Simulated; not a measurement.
Single-point calculation, with input and output: TiO2

TiO2 (C2, 3 atoms in the cell), computed with DFT LDA+D3(BJ), scalar-relativistic, plane waves, PAW, PAW set soft_1, no spin polarisation.

The structure derives from a Materials Project entry. Figures and captions count atoms from 1; the log counts them from 0 in places.

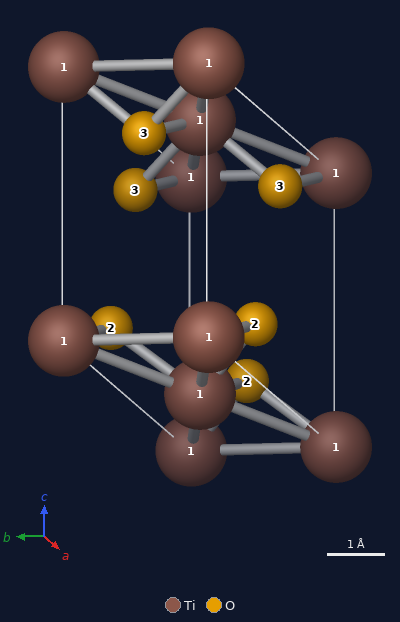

Figure 1. The structure as given in the input (ball-and-stick view of the cell 2 times as large as that of the calculation, set on its symmetry axes, seen at an oblique angle; atoms are numbered from 1 in the order of the input). Near neighbours in the crystal (not all of them lie inside the picture): Ti has 6 O at 1.87 to 2.01 Å and 6 Ti at 2.92 Å; O has 3 Ti at 1.87 to 2.01 Å.

**Input**
```yaml
crystal:
  lattice:
    - [1.4591062707, 0.842415398, 4.5582813617]
    - [-1.4591062707, 0.842415398, 4.5582813617]
    - [0.0, -1.6848307965, 4.5582813616]
  atoms:
    - { symbol: Ti, position: [0.0125988932, -0.0125988932, 0.0] }
    - { symbol: O, position: [0.5780437252, 0.6157380324, 0.5968908788] }
    - { symbol: O, position: [0.3842619676, 0.4219562748, 0.4031091212] }
basis:
  ecutwfc: 520.0
kpoints:
  mp_grid: { grid: [12, 12, 12] }
hamiltonian:
  xc: lda
  pseudopotentials: { kind: paw, paw: { folder: soft_1 } }
  dispersion: d3bj
scf:
  occupations: { method: gaussian, width: 0.05 }
output:
  forces: true
  stress: true
  eigenvalues: true
  write_density: true
  write_potential: true
  elf: true
  volumetric_format: npy
```

Run on 1 thread of Arm Neoverse N1, 98 GiB of memory available, shared host.

Launched with:
```bash
dft run input.yaml --threads 1 --pin off --max-ram 2048MiB --backend cpu --events-out ev --progress --plain --runs-dir out
```

**Output**
```
Warning: [file] the record states the generating functional pbe (its physics header spells it `PBE`), which answers neither for hamiltonian.xc's functional nor for the lda family's — results may be inconsistent (PPs are generated against a specific XC)
Warning: [file] the record states the generating functional pbe (its physics header spells it `PBE`), which answers neither for hamiltonian.xc's functional nor for the lda family's — results may be inconsistent (PPs are generated against a specific XC)
Warning: the engine holds no damping parameters fitted to this dispersion correction and functional, so the run takes those fitted to pbe (hamiltonian.dispersion, under Limitations)
basis.fft_grid_basis auto: the FFT boxes are laid along the combinations [[1, -1, 0], [0, 1, 0], [0, -1, 1]] of the cell's own vectors, 2.918, 4.860 and 2.918 Å long. The dense box has 24×40×24 points. Along the cell's own vectors, as sized, it would have 40×40×40, 2.78 times as many. Of the 2 symmetry operations that the crystal satisfies within crystal.symmetry.tolerance (time reversal apart; of a slab, those that keep its plane) the dense box along the cell's own vectors carries 2, and the one as laid loses 1 of those. basis.fft_grid_basis: typed keeps the cell's own vectors: state it where this run's energies or levels are differenced outside the engine with another run's, or held beside a run that keeps those vectors. Those combinations have planes normal to reciprocal vector 3, as the cell's own vectors have. Each planar average written beside output.write_density, output.write_potential has a row for each plane of the box: 24. The volumetric files lie along those combinations, not along the cell's own vectors: a cube or XSF file states them, and fields.json those of NumPy files.
Engine: dft, aarch64-unknown-linux-gnu
Pseudopotentials: kind: paw
Pseudopotential: Ti, paw, valence charge 12, recommended cutoff 420 eV (normal), [file]
Pseudopotential: O, paw, valence charge 6, recommended cutoff 420 eV (normal), [file]
Functional definition: SPW92
  exchange = slater_x
  correlation = pw_c
Crystal: 3 atoms, lattice volume = 33.618 Å³
Basis set: ecut = 520 eV, 905 PW (Γ), FFT grids on a1−a2, a2, −a2+a3
Bands: 16, of which v1, the nominal top of the filled ones, is band 12 counted from 1 (11 counted from 0)
Symmetry: 2 space group operations
Space group: C2 (ITA 5), of the structure as read, at distance tolerance 3.2e-5 Å
k-points: 476 of 1728 (time reversal used)
Non-local potential: Ti, projectors of the file, l = 0: 3, l = 1: 2, l = 2: 3, l = 3: 1
Non-local potential: O, projectors of the file, l = 0: 2, l = 1: 2, l = 2: 1
PAW form: soft (Blöchl's): semilocal exchange-correlation on the pseudo side does not see the compensation charge
PAW frozen core: Ti, regenerated for the run's functional, and the local potential with it (the file was generated under x = pbe(κ = 0.804, μ = 0.2195149727645171), c = pbe(β = 0.06672455060314922))
PAW frozen core: O, regenerated for the run's functional, and the local potential with it (the file was generated under x = pbe(κ = 0.804, μ = 0.2195149727645171), c = pbe(β = 0.06672455060314922))
PAW one-centre angular grid: Ti, 590 points (default); XC on 64 Gauss nodes
PAW one-centre angular grid: O, 110 points (default); XC on 64 Gauss nodes
Initial density: superposition of atomic densities (chi_scale 0.1, normalization cell, long waves kept (reshape's long-wave potential 0.04 eV rms))
Initial wavefunctions: pseudopotential atomic-orbital guess
Functional: x = slater, c = lda
SCF iter   1: F=—  HF=-3566.046696 eV  |F-HF|=—  |Δ(HF+E_count)|=         —  Δρ=5.97e-2  dr2=2.21e0  ethr=3.10e-3  ⟨swp⟩=6.0  Hψ=36037  notcnv=0
preconditioner: auto → none  [insulator: Δε(μ)=1.905 eV  Ē_g=10.100 eV  σ=0.050 eV  W_gap=1.00  n_scr=8 (ndim 8)  ℏωp=25.6 eV  f_vac=0.018  D(μ)=0.00/eV (n_scr^D=0)  ε∞_Penn≈7.4]
SCF iter   2: F=—  HF=-3565.516949 eV  |F-HF|=—  |Δ(HF+E_count)|=   5.30e-1  Δρ=5.28e-2  dr2=1.09e0  ethr=3.10e-3  ⟨swp⟩=3.5  Hψ=18678  notcnv=0
SCF iter   3: F=—  HF=-3565.439273 eV  |F-HF|=—  |Δ(HF+E_count)|=   7.77e-2  Δρ=4.69e-2  dr2=6.48e-1  ethr=3.10e-3  ⟨swp⟩=2.7  Hψ=14813  notcnv=0
SCF iter   4: F=—  HF=-3565.342699 eV  |F-HF|=—  |Δ(HF+E_count)|=   9.66e-2  Δρ=1.48e-2  dr2=4.46e-2  ethr=2.70e-3  ⟨swp⟩=2.0  Hψ=13325  notcnv=0
SCF iter   5: F=—  HF=-3565.341761 eV  |F-HF|=—  |Δ(HF+E_count)|=   9.38e-4  Δρ=4.60e-3  dr2=6.24e-3  ethr=1.86e-4  ⟨swp⟩=2.4  Hψ=11868  notcnv=0
SCF iter   6: F=—  HF=-3565.341120 eV  |F-HF|=—  |Δ(HF+E_count)|=   6.41e-4  Δρ=6.66e-4  dr2=1.27e-4  ethr=2.60e-5  ⟨swp⟩=2.1  Hψ=10392  notcnv=0
SCF iter   7: F=—  HF=-3565.341125 eV  |F-HF|=—  |Δ(HF+E_count)|=   5.04e-6  Δρ=1.03e-4  dr2=1.99e-6  ethr=5.28e-7  ⟨swp⟩=2.4  Hψ=11173  notcnv=0
SCF iter   8: F=—  HF=-3565.341127 eV  |F-HF|=—  |Δ(HF+E_count)|=   1.97e-6  Δρ=9.67e-6  dr2=4.09e-8  ethr=4.17e-10  ⟨swp⟩=7.9  Hψ=55464  notcnv=0
SCF iter   9: F=-3565.341127 eV  HF=-3565.341127 eV  |F-HF|=3.25e-9  |Δ(HF+E_count)|=   6.77e-9  Δρ=2.99e-6  dr2=3.84e-9  ethr=1.70e-10  ⟨swp⟩=6.7  Hψ=42135  notcnv=0
SCF 1 converged in 9 iterations: F = -3565.341127 eV  dr2 = 3.84e-9
  greatest PAW one-centre occupation: 0.998 electrons in one spin orbital (limit 2), on the Ti atom at site 0 (counted from 0), in its partial waves of l = 0
SCF converged after 9 iterations
Free energy (F): -3565.341127 eV
Harris-Foulkes:  -3565.341127 eV  (|F-HF|=3.25e-9)
Internal energy: -3565.341127 eV  (E = F + TS)
E sigma→0 (E₀):  -3565.341127 eV
Fermi energy:    8.349396 eV
--- Per-component energies (eV) ---
  E_band       = -234.487825
  E_kinetic    = 616.441742
  E_local      = -2056.387730  (includes V_loc(G=0)·N_el)
  E_nonlocal   = 171.181086
  E_hartree    = 811.259651
  E_xc         = -257.096616
  E_vxc        = -327.605822  (∫ρ·V_xc dr)
  E_paw        = -1295.459779  (= ΣΔE_a)
  E_vpaw       = -260.638382  (= ΣTr[D̂ρ^β])
  E_aug_tail   = 0.000403  (compensation charges beyond the density's cutoff)
  E_ewald      = -1555.126526
  E_disp       = -0.673152  (pairwise vdW)
  E_core_change = 0.519794  (= ΣΔE_core)
  E_smearing   = -0.000000  (= −TS)
  E_closure    = 0.000000  (closes the sum)
  Σ components = -3565.341127   (vs F -3565.341127, Δ=0.00e0)
--- Forces (eV/Å), atoms counted from 1 ---
  atom   1  Ti    -0.39918176     0.00000000     0.00000000
  atom   2  O      0.19959583     0.08907383    -0.08974890
  atom   3  O      0.19959583    -0.08907383     0.08974890
  max |Σ_I F_I| component: 9.89e-6 eV/Å
--- Stress (GPa, compression-positive) ---
        1.803425       0.000000       0.000000
        0.000000       0.855748      -0.794029
        0.000000      -0.794029       0.777100
  P = ⅓ Tr σ = 1.1454 GPa (11.454 kbar)
--- Band table (eV; the first three rows and the last of 476) ---
  k-point 0: bands = ["-48.7078", "-25.3344", "-25.0062", "-24.9998", "-10.7617", "-8.5063", "2.1127", "2.8880", "2.8997", "6.3501", "6.3626", "6.7939", "9.7093", "9.7302", "11.3665", "14.1971"]
  k-point 1: bands = ["-48.7008", "-25.3228", "-25.0570", "-25.0155", "-10.6514", "-8.5710", "2.2345", "2.8428", "3.0124", "5.8533", "6.3593", "6.8646", "9.5931", "10.0929", "11.3403", "14.0175"]
  k-point 2: bands = ["-48.6815", "-25.2941", "-25.2042", "-25.0438", "-10.3511", "-8.7417", "2.5801", "2.8335", "3.2251", "5.0110", "6.0152", "7.0085", "9.7388", "10.4761", "11.2567", "13.6700"]
  k-point 475: bands = ["-48.7077", "-25.3378", "-25.0062", "-24.9998", "-10.5556", "-8.8195", "2.8156", "2.8298", "3.3650", "5.0875", "6.4798", "6.4968", "9.7232", "9.7332", "11.6599", "14.0923"]
```

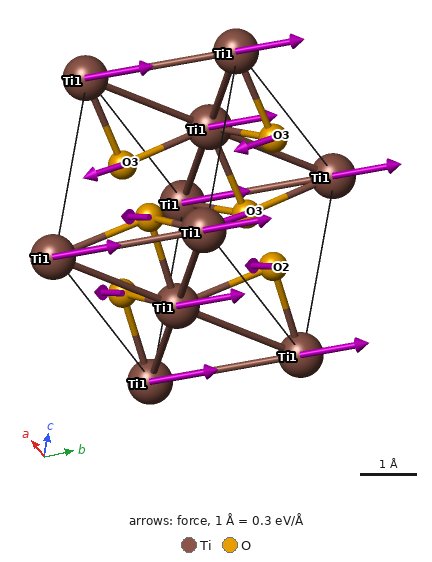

Figure 2. Forces on the atoms as pink arrows (ball-and-stick view of the cell 2 times as large as that of the calculation, set on its symmetry axes, seen at an oblique angle; atoms are numbered from 1 in the order of the input). The largest act on Ti1 (0.40 eV/Å); O2, O3 (0.24 eV/Å). The geometry is not a stationary point of this energy.

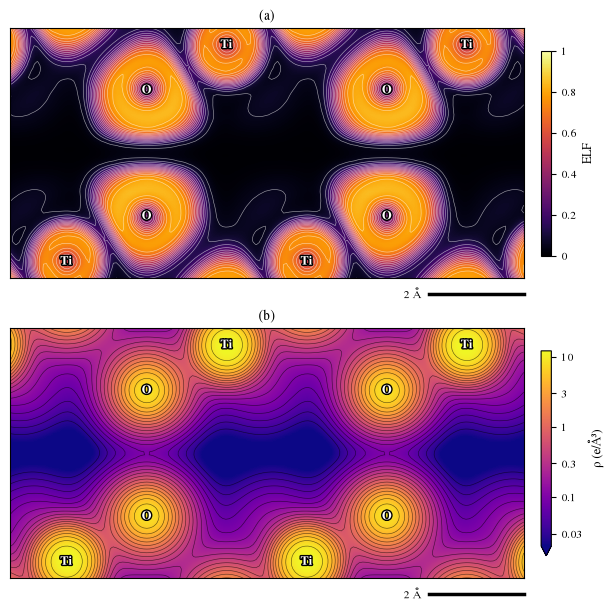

Figure 3. (a) electron localisation function; (b) valence electron density on the (010) plane of the conventional cell. Ti–O (1.94 Å): the density is about 0.76 e/Å³ at the midpoint; the ELF is about 0.20 at the midpoint. Away from the nuclei the density in this plane falls to 0.01 e/Å³ at its lowest. The strong features right at Ti lie inside the PAW spheres (semicore, d or f shells) and say nothing about bonding. The fields are those of the smooth PAW valence density.

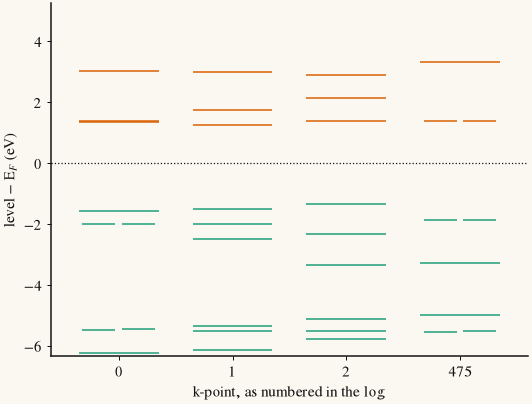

Figure 4. Kohn–Sham levels near the Fermi level (dotted) at the few k-points that the log prints; levels within 0.02 eV of each other stand side by side. Among these points the highest filled and lowest empty levels are 2.58 eV apart; the gap on the full mesh, 2.42 eV, has an edge at a point that isn't printed.

**Summary**

| quantity | value |
| --- | --- |
| outcome | converged |
| space group (tolerance 0.01 Å) | C2 (5) |
| electrons treated | 24 |
| free energy | −3565.3411 eV |
| Fermi energy | 8.349 eV |
| gap on the k-point mesh | 2.42 eV |
| pressure | 1.15 GPa |
| largest force (length of the vector) | 0.399 eV/Å |
| wall time | 97 s |
| peak memory | 0.6 GiB |

**Notes**

Notes on the run: the PAW datasets were made with another functional; the dispersion correction has no parameters fitted for this combination and takes those fitted for PBE.
